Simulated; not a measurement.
# TiCo₃: one map for each spin

TiCo₃ in the cubic space group Pm3̄m, a = 3.571 Å. Its bands are unfolded onto a lattice whose cell is four times smaller. The run ends with a net moment of 2.8 μB a cell. Computed with r²SCAN (a plane-wave cutoff of 500 eV and 10 × 10 × 10 k-points). Zero is the Fermi level.

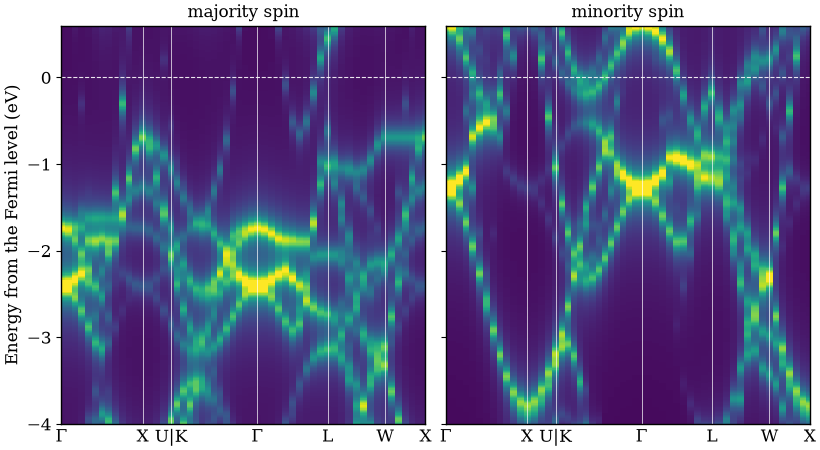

Both spins have states at or near the Fermi level along this path. The state was reached from one start with parallel moments; other magnetic orders weren't compared here. r²SCAN tends to exaggerate moments in metals, and gives one to some in which none is measured. For this picture levels are drawn 160 meV wide (full width at half height); bright means much weight. Spin–orbit coupling is left out.

Cost of the run (SCF, states at listed k-points, bands and DOS, r2SCAN, spin-polarised, TiCo3, 4 atoms, k-mesh 10×10×10, cutoff 500 eV, dense mesh 14×14×14): 13 s of wall time on 4 threads of AMD EPYC 9R45 (Zen 5), shared host.
